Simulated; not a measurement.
**Single-point calculation, with input and output: Sn$_{3}$H$_{6}$ (charge −1)**

Sn$_{3}$H$_{6}$ (cyclo-(SnH2)3), charge −1, multiplicity 2, computed with UKS RPBE-d3bj/STO-3G.

Some settings of this run were made unusual or wrong on purpose. The geometry comes from this level: PBE0-D4/def2-SVP.

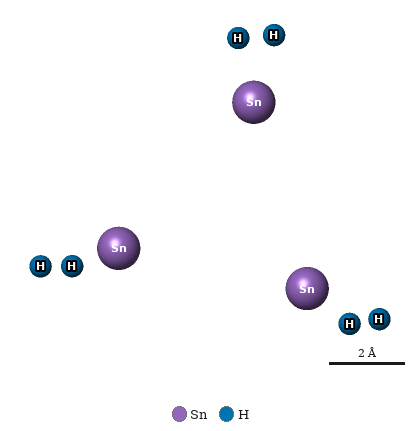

Fig. 1: The structure as given in the input (ball-and-stick view, seen on its broad side).

Input file
```yaml
crystal:
  periodic: [false, false, false]
  atoms:
    - {symbol: Sn, position_ang: [-2.791506, 0.033970, 1.108562]}
    - {symbol: H, position_ang: [-4.773844, -2.174274, 1.671390]}
    - {symbol: H, position_ang: [-3.465391, 3.088654, 3.065083]}
    - {symbol: Sn, position_ang: [0.264341, 0.661659, -3.052732]}
    - {symbol: H, position_ang: [1.238734, 3.696216, -4.044435]}
    - {symbol: H, position_ang: [-0.187878, -1.492424, -5.417336]}
    - {symbol: Sn, position_ang: [2.324824, -0.844869, 1.730109]}
    - {symbol: H, position_ang: [4.496613, 0.875993, 2.880071]}
    - {symbol: H, position_ang: [3.159942, -4.022167, 1.775103]}
basis:
  gaussian: {orbitals: STO-3G, point_charges: [{charge: 2.00, position_ang: [7.112, -0.728, -0.871]}]}
total_charge: -1
magnetization: {spin_polarized: true, initial_magnetization: 1}
hamiltonian: {xc: {name: RPBE}, dispersion: d3bj}
scf: {lower_state_search: off}
```

Run as:
```bash
dft run in.yaml --threads 4 --pin off --events-out ev --progress --plain --max-ram 3916MiB
```

The program's output
```
Functional definition: RPBE
  name "RPBE"
  cite "Hammer, Hansen & Nørskov, Phys. Rev. B 59, 7413 (1999) doi:10.1103/PhysRevB.59.7413"
  cite "Perdew, Burke & Ernzerhof, Phys. Rev. Lett. 77, 3865 (1996) doi:10.1103/PhysRevLett.77.3865"
  parameter kappa = 0.804
  parameter beta = 0.06672455060314922
  exchange = rpbe_x(kappa = kappa, mu = beta*pi^2/3)
  correlation = pbe_c(beta = beta)
these checks for a lower state are left out or cut short: stability, starts, cluster_reference, orbital_swaps, neighbouring_geometries, increment
1124 factors; integrals over basis functions are off by at most 1.9e-5 eV
mean field evaluation 1: about -486983.5700 eV, gradient 2.5e1 eV
mean field evaluation 2: about -486847.4856 eV, gradient 2.3e1 eV
mean field evaluation 4: about -486862.8795 eV, gradient 4.2e1 eV
mean field evaluation 8: about -487021.5384 eV, gradient 5.0e0 eV
mean field evaluation 16: about -487024.9168 eV, gradient 7.9e-3 eV
mean field -487024.91688423 eV, -17897.8355781503 hartree, gradient 3.5e-6 eV, S^2 4.529278; 0 other end points of the search recorded, 0 dependent functions left out
reference -487024.91693210 eV, -17897.8355799095 hartree; 79, 78 occupied and 8, 9 virtual orbitals, 1124 factors
Total energy: -487025.32911877 eV, -17897.8507274899 hartree
Checks for a lower state left out: stability, starts, cluster_reference, orbital_swaps, neighbouring_geometries, increment
```

What the run reported

- outcome: converged
- total energy: −487025.3291 eV
- mean-field energy: −487024.9169 eV
- dispersion energy: −0.4122 eV
- ⟨S²⟩: 4.529
- hardware: 4 threads of Arm Neoverse N1, 23 GiB of memory available, shared host
- wall time: 3.6 s (CPU time 13 s)
- peak memory: 0.4 GiB

What went wrong

A setting was made wrong on purpose: the coordinates are scaled as if typed in the wrong unit. The program still converged, but the numbers can't be taken as results for the intended system. ⟨S²⟩ is 4.53 against 0.75 for a pure state: the solution is spin-contaminated.
